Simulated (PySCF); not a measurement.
# C₂H₁₀OSi₂: geometry, NMR shifts and core binding energies

Wanted: the NMR shifts and core binding energies of C₂H₁₀OSi₂ (`C[SiH2]O[SiH2]C`), by calculation.

The runs use PySCF 2.14.0, with density-fitted response routines of our own; the level of theory stands in each step. All values are computed, except where a source is named. Atoms count from 0, in the outputs and in this text.

### 1 The starting structure

15 atoms, charge 0, multiplicity 1; geometry from: GFN2-xTB. The atoms were then displaced at random by about 0.01 Å, so the start is not that level's minimum.

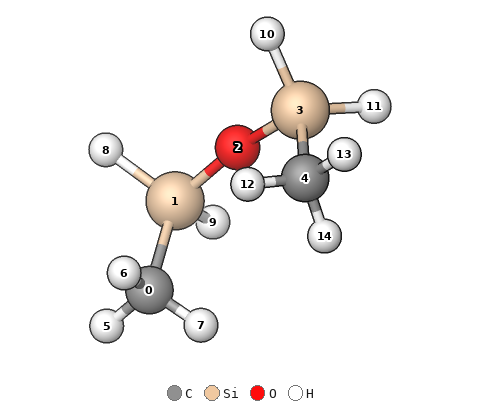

As it starts; carbon grey, silicon light orange, oxygen red, hydrogen white, atoms numbered; sticks join atoms by distance.

### 2 Relaxing the molecule at PBE0-D3(BJ)/def2-TZVP

What the job is given:

```
{"job": {"xc": "PBE0", "basis": "def2-TZVP", "d3": "d3bj", "grid": 2, "shake": 0.01, "kind": "geom"}, "charge": 0, "multiplicity": 1}
C     -1.934090    -1.062870    -0.016870
Si    -1.674280     0.829910     0.095570
O     -0.100420     1.158680     0.077170
Si     1.571080     1.066900     0.027410
C      2.076870    -0.754910    -0.117890
H     -3.018380    -1.267280    -0.007250
H     -1.480410    -1.564310     0.810130
H     -1.526020    -1.444230    -0.943200
H     -2.171840     1.366460     1.388080
H     -2.227030     1.534910    -1.050240
H      1.998410     1.667290     1.287600
H      1.943010     1.829000    -1.146410
H      1.700560    -1.322930     0.729560
H      3.144910    -0.831650    -0.132270
H      1.682290    -1.222350    -1.008640
```

Started as:

```sh
$ OMP_NUM_THREADS=2 python probes_run.py task.json out
```

This one command runs all jobs of the session in turn.

**Question.** This job is followed by: GIAO PBE0/pcSseg-2 NMR shielding, non-relativistic, gas phase; delta-SCF UKS SCAN, pcX-3 on the ionised atom, pcseg-2 elsewhere, spin-free X2C. Predict these results of the whole session: point group; rotational constants (main isotopes); 13C shifts against TMS (PBE0/pcSseg-2, means over atoms taken as alike); 1H shifts against TMS (PBE0/pcSseg-2, means over atoms taken as alike); 29Si shifts against TMS (PBE0/pcSseg-2, means over atoms taken as alike); 17O shifts against H2O (PBE0/pcSseg-2); C1s binding energies, SCAN/pcX-3; Si1s binding energies, SCAN/pcX-3; Si2p binding energies, SCAN/pcX-3; O1s binding energies, SCAN/pcX-3.

The runs gave:

| quantity | value |
| --- | --- |
| point group | C2v |
| rotational constants (main isotopes) | 5.04, 1.78, 1.38 GHz |
| 13C shifts against TMS (PBE0/pcSseg-2, means over atoms taken as alike) | 0.7 ppm |
| 1H shifts against TMS (PBE0/pcSseg-2, means over atoms taken as alike) | 5.27, 0.28 ppm |
| 29Si shifts against TMS (PBE0/pcSseg-2, means over atoms taken as alike) | -21.5 ppm |
| 17O shifts against H2O (PBE0/pcSseg-2) | 39.2 ppm |
| C1s binding energies, SCAN/pcX-3 | C0 290.19 eV |
| Si1s binding energies, SCAN/pcX-3 | Si1 1846.99 eV |
| Si2p binding energies, SCAN/pcX-3 | Si1 107.17 eV |
| O1s binding energies, SCAN/pcX-3 | O2 537.69 eV |

What this shows: Relaxing lowered the energy by 0.211 eV in 10 steps; the close pair that moved most is C0–Si1, from 1.914 to 1.862 Å. At PBE0/pcSseg-2: Shielding is most anisotropic at Si1, Si3 (span 111 ppm, paramagnetic term -514 ppm). At SCAN/pcX-3 the measured binding energy compared here is missed by -0.10 eV.

**Sources of the measured values.**

Motozaki, Otsuka, Endo, Chong, Polym. J. 2004, 36, 600 reports, for the gas: Si2p binding energy of Si1 107.27 eV.

Timing: 3 timed runs behind this (inputs of 15 atoms) took 2.2 to 11 min of wall time each, on 2 threads of Intel Xeon at 2.5 GHz. For example: PBE0/pcSseg-2 NMR shielding, 2.2 min; PBE0-D3(BJ)/def2-TZVP geometry optimisation, 11 min. This isn't a like-for-like benchmark. The hosts were shared with other jobs, which can slow a run.
